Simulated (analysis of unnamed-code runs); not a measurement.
# Configuration coordinates: Mg_i in MgB₂C₂

A Mg interstitial, placed in a void with 7 neighbours (Mg_i) in MgB₂C₂ (Pnnm), in a supercell of 60 atoms, PBEsol. The upper curve is the defect before it captures an electron that waits at the conduction-band edge, the lower one after the capture. Points are runs on the straight line between the two relaxed structures, lines harmonic fits.

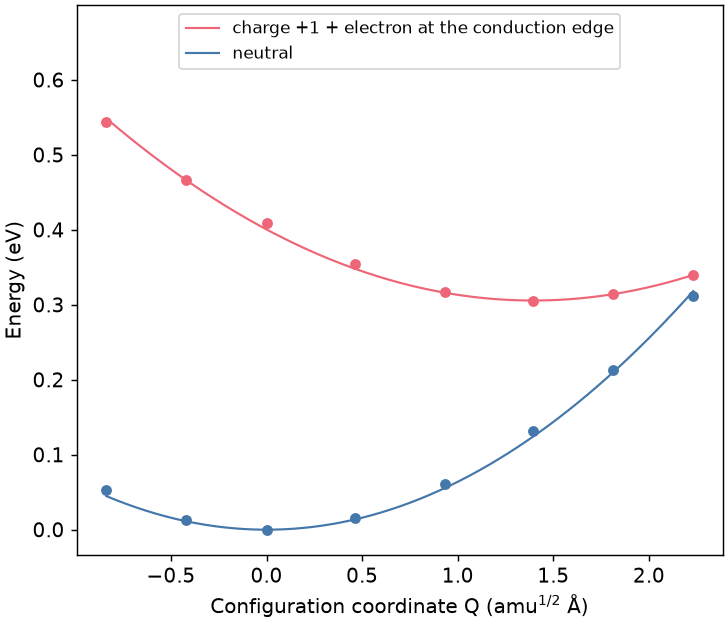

The two minima lie 1.39 amu¹ᐟ² Å apart, and the upper one is 0.31 eV higher. That 0.31 eV is the energy set free when the electron is captured; PBEsol makes gaps too small as a rule, so the true one is probably larger. The fitted curves cross 0.04 eV above the upper minimum, at Q = 2.34, beyond the computed points, so that figure rests on the fits. The curvatures amount to vibrations of 23 meV below and 20 meV above; with the relaxation energies of 0.13 and 0.10 eV this gives Huang–Rhys factors of 5.7 and 5.2. The host's structure is taken as given; whether MgB₂C₂ has it at room conditions isn't tested. One effective coordinate stands for all vibrations here.

Wall times in the study that this comes from, which may hold more runs than are used here, all on 4 threads of Arm Neoverse V2, shared host:

| run | level | formula | atoms | charge | k-mesh | cutoff | runs | wall time |
| --- | --- | --- | --- | --- | --- | --- | --- | --- |
| relaxation of atoms | PBEsol | Mg13B24C24 | 61 | 0 | 1×1×1 | 420 eV | 1 | 17 s |
| relaxation of atoms | PBEsol, spin-polarised | Mg13B24C24 | 61 | +1 | 1×1×1 | 420 eV | 1 | 78 s |
| relaxation of atoms | PBEsol, spin-polarised | Mg13B24C24 | 61 | 0 | 1×1×1 | 420 eV | 1 | 26 s |
| write-host-input (post-processing) | PBEsol | MgB2C2 | 10 | 0 | – | – | 2 | 0.31 to 0.32 s each |
| relaxation of atoms | PBEsol | MgB2C2 | 20 | 0 | 1×1×3 | 420 eV | 1 | 3 s |
| SCF, from a saved state | PBEsol | Mg13B24C24 | 61 | 0 | 1×1×1 | 420 eV | 2 | 2.2 to 3.4 s each |
| SCF and fields at the nuclei, from a saved state | PBEsol, spin-polarised | Mg13B24C24 | 61 | +1 | 1×1×1 | 420 eV | 1 | 8.3 s |
| SCF and fields at the nuclei, from a saved state | PBEsol, spin-polarised | Mg13B24C24 | 61 | 0 | 1×1×1 | 420 eV | 1 | 8.8 s |
| SCF | PBEsol | MgB2C2 | 20 | 0 | 1×1×3 | 420 eV | 1 | 1 s |
| SCF and bands | PBEsol | MgB2C2 | 10 | 0 | 6×4×10 | 420 eV | 1 | 12 s |
| place-levels (post-processing) | PBEsol | Mg13B24C24 | 61 | 0 | – | – | 1 | 0.22 s |
| SCF, from a saved state | PBEsol, spin-polarised | Mg13B24C24 | 61 | +1 | 1×1×1 | 420 eV | 8 | 3.1 to 7.7 s each |
| SCF, from a saved state | PBEsol, spin-polarised | Mg13B24C24 | 61 | 0 | 1×1×1 | 420 eV | 8 | 3.1 to 7 s each |

Each time is that of one step. Some steps read the files of earlier runs, which need not all be listed here.
